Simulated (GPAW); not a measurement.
Two runs on AlH3 (R-3c).

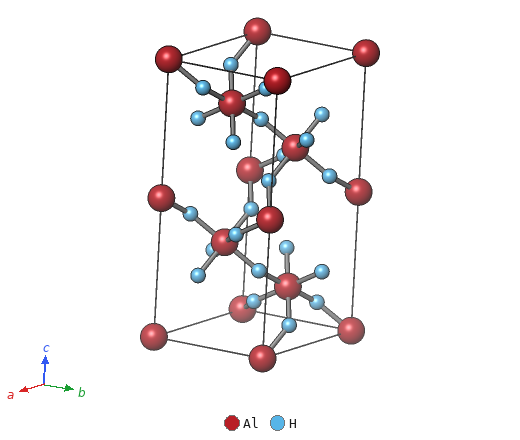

The structure (aluminium red, hydrogen blue). Bonds to atoms that aren't drawn are left out. Some periodic images of atoms are drawn too.

```
Al H
1.0
     2.22465    1.28440    3.93457
    -2.22465    1.28440    3.93457
     0.00000   -2.56880    3.93457
Al H
2 6
Direct
  0.00000 0.00000 0.00000
  0.50000 0.50000 0.50000
  0.87800 0.62200 0.25000
  0.25000 0.87800 0.62200
  0.62200 0.25000 0.87800
  0.12200 0.37800 0.75000
  0.75000 0.12200 0.37800
  0.37800 0.75000 0.12200
```

The cell and positions come from the Crystallography Open Database and are kept as given unless a step says otherwise.

The first (GPAW, G0W0 on LDA, PAW, 4×4×4 mesh, 105 bands, screening to 78 eV, Godby-Needs plasmon pole) moved the gap on the mesh from 1.96 eV to 4.09 eV.

Question: What gap does the second give (GPAW, G0W0 on LDA, extrapolated in the cutoff, PAW, 4×4×4 mesh, screening to 130 eV, Godby-Needs plasmon pole)?

4.31 eV, that is +0.23 eV from the first. 

These stock PAW sets were not made for GW.

In the G0W0, extrapolated in the cutoff run levels were corrected at 2 k points alone, so a gap called «on the mesh» is the least over those, and an edge elsewhere would be missed.

Wall times in the study that this comes from, which may hold more runs than are used here (GPAW, LDA, AlH3, 8 atoms, cutoff 600 eV), all on 4 MPI ranks of Arm Neoverse V1, shared host:

| run | k-mesh | bands | screening cutoff | frequencies | wall time |
| --- | --- | --- | --- | --- | --- |
| SCF | 6×6×6 | – | – | – | 10 s |
| states at fixed density | 4×4×4 | 237 | – | – | 56 s |
| G0W0 | 4×4×4 | 105 | 78 eV | plasmon pole | 70 s |
| G0W0 | 4×4×4 | – | 130 eV | plasmon pole | 4.5 min |

Each time is that of one step. Some steps read the files of earlier runs, which need not all be listed here.

[Paths, hosts, dates, memory and timing lines, banners, echoed tables and standing remarks are left out of the program output.]

[Logs are printed without paths, hosts, clocks, repeated set-up lines and the standing remarks that a program may print on its own settings, such as how far it seeks lower states.]

[Runs of the session that timed out or met a known fault of the program may be left out.]

[Hosts, paths, dates, database ids (printed as entryN), source tags and the programs' standing remarks are cut or masked in the printed files.]
